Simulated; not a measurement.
# AlN (P6_3mc): Ru_Al, q = +1, part 2 of 2

Wanted: the geometry of Ru_Al at charge +1 in AlN (P6_3mc), and the states that it brings. We take a cell of 72 host atoms with 1 Al taken out and 1 Ru put in.

Plane-wave PAW DFT, r2SCAN; relaxation and single points of a defect supercell at fixed charge in a uniform background.

So far: Starting point; Relaxation, r2SCAN.

## Step 2: Relaxation, r2SCAN (continued)

Level of this step: plane-wave PAW DFT, r2SCAN; relaxation of all atoms of a defect supercell at fixed charge in a uniform background; PAW set soft_1.

Relaxation path:

```
step  energy less that of the first step (eV)  largest force component (eV/Å)
   1                                   0.0000                          2.1531
   2                                  -1.8809                          1.1545
   3                                  -2.4299                          0.6010
   4                                  -2.5122                          0.0773
   5                                  -2.5145                          0.0374
   6                                  -2.5147                          0.0121
```

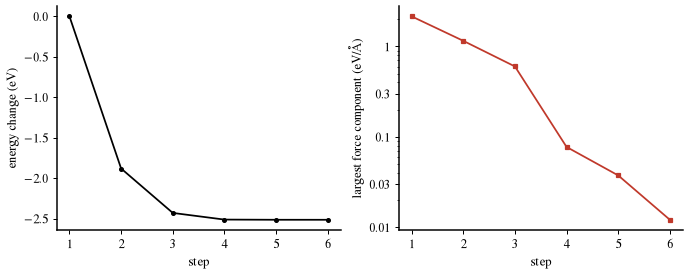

Energy and largest force along the relaxation.

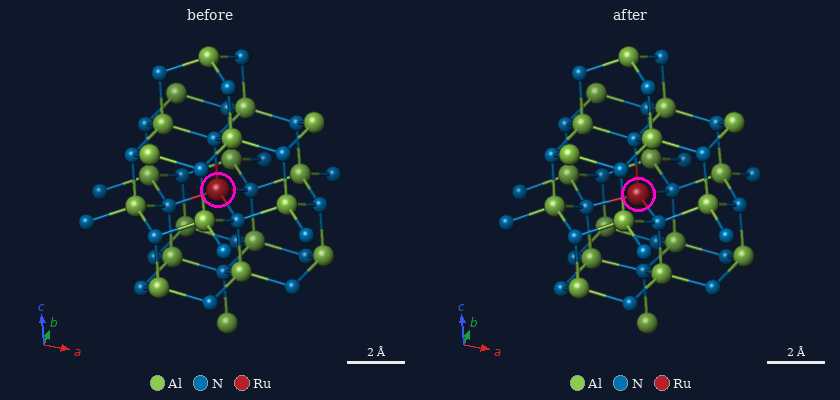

Before and after: the atoms that start within 5 Å of the centre. Ru34, which moves most, is ringed if it is among them.

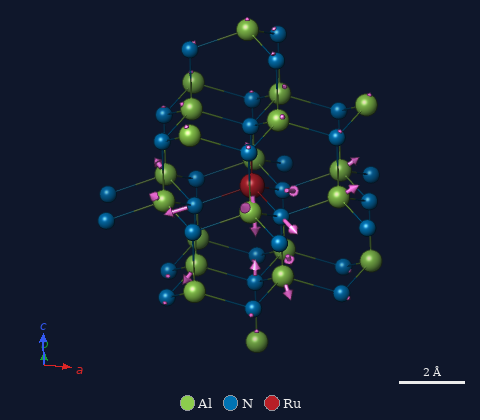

Displacements in the relaxation from the typed sites near the centre, exaggerated, the mean shift taken out; the longest in the cell stands for 0.15 Å.

The atoms that moved most (Å, from the sites as typed, ahead of the random displacement, the mean shift of all atoms taken out):

```
atom      dx      dy      dz  length
Ru34   0.011  -0.007  -0.148   0.148
 N35   0.083  -0.049  -0.029   0.101
 N43  -0.004   0.087  -0.025   0.091
 N11  -0.077  -0.039  -0.026   0.091
Al33   0.031  -0.018  -0.050   0.062
 N36   0.004  -0.002   0.060   0.061
Al26   0.009  -0.048   0.029   0.057
Al58   0.046   0.016   0.029   0.057
```

The largest force component ends at 0.0121 eV/Å, within the tolerance of 0.02 eV/Å. The energy fell by 2.51 eV, counted from the randomly displaced start.

Neighbours of Ru34 at the end:

```
atom  distance (Å)
 N35         1.935
 N11         1.943
 N43         1.944
 N40         2.043
 N36         2.870
Al33         3.003
Al41         3.008
 Al9         3.008
```

## Step 3: Single point

The relaxed structure is kept and the sampling changed to a 2×2×2 shifted mesh. This run also reports how far each state near the gap is spread.

The sampling is now a 2×2×2 shifted mesh.

The input, qp1.point/input.yaml:

```yaml
crystal:
  checkpoint: "../qp1.relax.run"
  host: checkpoint
total_charge: 1
basis:
  ecutwfc: 500
  xc_grid: 2
hamiltonian:
  xc: r2scan
  pseudopotentials: { kind: paw, paw: { folder: soft_1 } }
kpoints:
  mp_grid: { grid: [2, 2, 2], shift: [0.5, 0.5, 0.5] }
scf:
  occupations: { method: fermi_dirac, width: 0.01 }
  max_iter: 80
output:
  forces: true
  eigenvalues: true
  charged_corrections:
    epsilon: [4.49, 4.49, 4.72]
    static_epsilon: [8.15, 8.15, 9.65]
    defect_position: [0.444444, 0.555556, 0.499602]
  eigenstates: { localisation: true }
  populations: true
checkpoint:
  read: "../qp1.relax.run"
  write: "../qp1.point.run"
  compress: false
  write_wavefunctions: false
  write_every: 100000
```

Command:

```
> dft run input.yaml --threads 4 --pin off --max-ram 15073MiB --backend cpu --events-out ev --progress --plain --runs-dir out
```

Numbers of over 12 decimals in the logs are rounded to 6 here.

The log of the run:

```text
[...]
crystal.checkpoint: the structure is that of <dir>, a `relax` run, at its step 6: its result, under r2scan at a charge of 1 e; 72 atoms read, 0 with a starting moment; crystal.structure_sha256 for this input is
[...]
Crystal: 72 atoms, lattice volume = 748.907 Å³
Basis set: ecut = 500 eV, 18913 PW (Γ), exchange–correlation on 144×144×150 points (8 copies of the dense FFT grid, shifted against one another)
Bands: 222, of which v1, the nominal top of the filled ones, is band 150 counted from 1 (149 counted from 0)
Symmetry: 1 space group operations
[...]
k-points: 4 of 8 (time reversal used)
[...]
Stability of the state it starts from, as read at its close in the unpolarized treatment: not read negative (Ritz values of 1 − χ₀K, real part plus size of imaginary part, from 1.1 to 1.3, by its mixing steps under no symmetry)
[...]
SCF iter   7: F=-38778.702826 eV  HF=-38778.702826 eV  |F-HF|=2.58e-8  |Δ(HF+E_count)|=   4.94e-7  Δρ=3.91e-6  dr2=8.38e-8  dr2_τ=1.72e-8  ethr=3.33e-11  ⟨swp⟩=6.8  Hψ=3913  notcnv=0
SCF 1 converged in 7 iterations: F = -38778.702826 eV  dr2 = 8.38e-8
[...]
SCF converged after 7 iterations
Free energy (F): -38778.702826 eV
[...]
Internal energy: -38778.702826 eV  (E = F + TS)
E sigma→0 (E₀):  -38778.702826 eV
Fermi energy:    9.190101 eV
[...]
--- Forces (eV/Å), atoms counted from 1 ---
  atom   1  Al     0.02892462    -0.01201945    -0.02466212
  atom   2  Al     0.08295744     0.01042294     0.04538359
  [... 6 atoms left out ...]
  atom   9  Al     0.02752498    -0.02802737    -0.03262738
  [... 1 atom left out ...]
  atom  11  N     -0.00421212    -0.06033109     0.00134742
  [... 1 atom left out ...]
  atom  13  Al     0.03282850    -0.01724358    -0.01723770
  [... 20 atoms left out ...]
  atom  34  Ru    -0.09427235     0.06288004    -0.01581247
  atom  35  N      0.07247207    -0.03593358     0.00684299
  atom  36  N     -0.04345362     0.02841299     0.03113983
  atom  37  Al     0.02771824    -0.01519565    -0.02471247
  [... 2 atoms left out ...]
  atom  40  N     -0.03676791     0.01518519     0.03361369
  [... 2 atoms left out ...]
  atom  43  N      0.04450596     0.01656696    -0.00356489
  [... 1 atom left out ...]
  atom  45  Al     0.02867030    -0.01723016    -0.01496542
  [... 27 atoms left out ...]
  max |Σ_I F_I| component: 2.90e-2 eV/Å
[...]
F Makov-Payne    = n/a  (the rows are of the electrons' constant alone; dft place-levels tells what screens the charge)
[...]
--- Band table (eV) ---
[...]
[... further k-points left out ...]
--- Löwdin populations: 72 sites ---
  site symbol       q [e]
     0     Al      1.8531
     1     Al      1.8726
  [... 6 atoms left out ...]
     8     Al      1.8700
  [... 1 atom left out ...]
    10      N      5.8748
  [... 1 atom left out ...]
    12     Al      1.8698
  [... 20 atoms left out ...]
    33     Ru     14.9425
    34      N      5.8700
    35      N      6.0498
    36     Al      1.8700
  [... 2 atoms left out ...]
    39      N      5.9095
  [... 2 atoms left out ...]
    42      N      5.8753
  [... 1 atom left out ...]
    44     Al      1.8697
  [... 27 atoms left out ...]
  spilling = 0.007973 (of n_electrons = 300.000000)
```

The job ended after 92 s (4 threads of Arm Neoverse V1, shared host; peak memory 4.1 GiB; 6 min of CPU time).

Under r2SCAN at a 2×2×2 shifted mesh the largest force component on this structure is 0.09 eV/Å.

States next to the filling edge at the first k-point, on the run's own zero (eigenstates.tsv). The participation number counts the atoms that a state is spread over, of 72; bands count from 0.

```
spin  band  energy (eV)  occupation  participation  largest share on  share
both   144        6.715        2.00           41.0               N36   0.05
both   145        6.769        2.00           37.5               N23   0.05
both   146        6.819        2.00           37.4               N56   0.05
both   147        6.913        2.00           40.5               N24   0.04
both   148        8.373        2.00            2.8              Ru34   0.59
both   149        8.438        2.00            2.9              Ru34   0.57
both   150        9.942        0.00            3.7              Ru34   0.49
both   151       10.044        0.00            3.8              Ru34   0.48
both   152       10.551        0.00            3.6              Ru34   0.50
both   153       13.181        0.00           65.2              Al18   0.03
both   154       13.227        0.00           64.4               N19   0.03
```

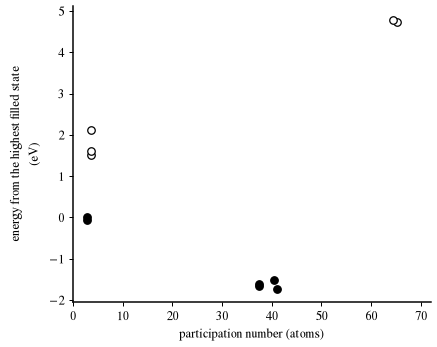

States next to the filling edge at the first k-point: energy against spread. Filled marks are occupied, open marks empty.

Under r2SCAN at the first k-point of a 2×2×2 shifted mesh, the highest filled state is spread over 3 of 72 atoms, and the lowest empty one, 1.50 eV above it, is spread over 4 of 72 atoms.

Valence electrons by atom (Löwdin), nearest atoms first, with the excess over far atoms of the same element, which can also hold differences between inequivalent host sites (the log counts sites from 0):

```
atom  distance from the centre (Å)  electrons  excess
Ru34                          0.15     14.942       -
 N40                          1.90      5.909  -0.153
 N11                          1.97      5.875  -0.187
 N43                          1.98      5.875  -0.187
 N35                          1.99      5.870  -0.192
 N36                          3.02      6.050  -0.013
Al13                          3.08      1.870   0.015
Al37                          3.08      1.870   0.015
```

## Step 4: Results

```yaml
charge: +1
total_moment: none, the run has no spin polarisation
energy_gained_in_the_first_finished_relaxation_of_this_state_as_set_up: 2.51 eV, from the randomly displaced start
largest_displacement_from_the_ideal_sites: 0.15 Å
neighbours_of_ru34: N 1.94, N 1.94, N 1.94, N 2.04, N 2.87, Al 3.00, Al 3.01, Al 3.01 Å
correction_by_place_levels_image_charge_and_alignment_r2scan: 0.51 eV
move_of_ru34_off_its_site: 0.15 Å
highest_filled_state_at_the_first_k_point: spread over 3 of 72 atoms
lowest_empty_state_at_the_first_k_point: 1.50 eV above it, spread over 4 of 72 atoms
```

At charge +1 the cell relaxes by 2.51 eV from its start (a figure that depends in part on that start) in its first finished relaxation; after the last one (r2SCAN) atoms stand up to 0.15 Å from the ideal sites; at the first k-point the highest filled state is spread over 3 of 72 atoms and the lowest empty one lies 1.50 eV above it. place-levels (r2SCAN) holds charge +1 at 0 μB (lowest), 2 μB (0.79 eV over the lowest) and 4 μB (1.18 eV over the lowest), and puts (+2/+1) at 0.45 eV and (+1/0) at 2.35 eV above the valence top, with a gap of 4.88 eV. The energy fell by 2.515 eV from the randomly displaced start; against the sites as typed, Ru34 ends farthest off, by 0.15 Å, once the mean shift is taken out. Against a neutral run at the same places, place-levels reads the difference in charge as narrow (1.27 Å where it is widest against the cell, wide from 1.40 Å); the carrier so read can be that of either run. Keep in mind: r2SCAN makes the gap too small and tends to spread out bound carriers; spin–orbit coupling, which can matter with heavy atoms, is left out.

[Logs are printed without paths, hosts, clocks, repeated set-up lines and the standing remarks that a program may print on its own settings, such as how far it seeks lower states.]

[Hosts, paths, dates, database ids (printed as entryN), source tags and the programs' standing remarks are cut or masked in the printed files.]

[A defect's name tells the site on which it was built; relaxed atoms can leave that site.]

[For some hosts the program warned that the k-mesh of the response run may be too coarse for force constants and the static dielectric constant; such warnings are not shown here.]
